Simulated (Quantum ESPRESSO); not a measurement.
# How the atoms sit in Cr₂CdS₄

Cr₂CdS₄ (space group Fd3̄m, No. 227), a = 10.156 Å. This is the relaxed structure, by PBEsol in Quantum ESPRESSO.

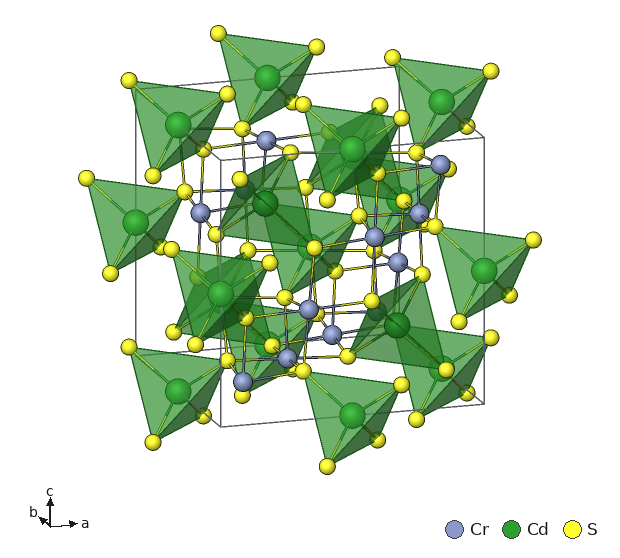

The Cd atoms sit inside the shaded polyhedra. Thin lines mark the conventional cell. Atoms beyond the cell are drawn where they complete the neighbours of those inside.

Around each Cr lie six S, at the corners of a distorted octahedron, 2.39 Å away. Each Cd has four S neighbours, 2.48 Å away, at the corners of a regular tetrahedron. The CrS₆ octahedra share edges with one another. No two CdS₄ tetrahedra have an atom in common. Each S is bound to one Cd and three Cr. The bonds link all atoms into one three-dimensional net.

With 8 formula units in a cell of 1047.5 Å³ the density is 4.37 g/cm³.

Run time: 9.5 min on 8 MPI ranks of Arm Neoverse V1, shared host (Quantum ESPRESSO's pw.x, cell relaxation, PBEsol, spin-polarised, Cr2CdS4, 14 atoms, k-mesh 4×4×4, cutoff 612.3 eV).

[This study's Quantum ESPRESSO runs used version 7.5.]
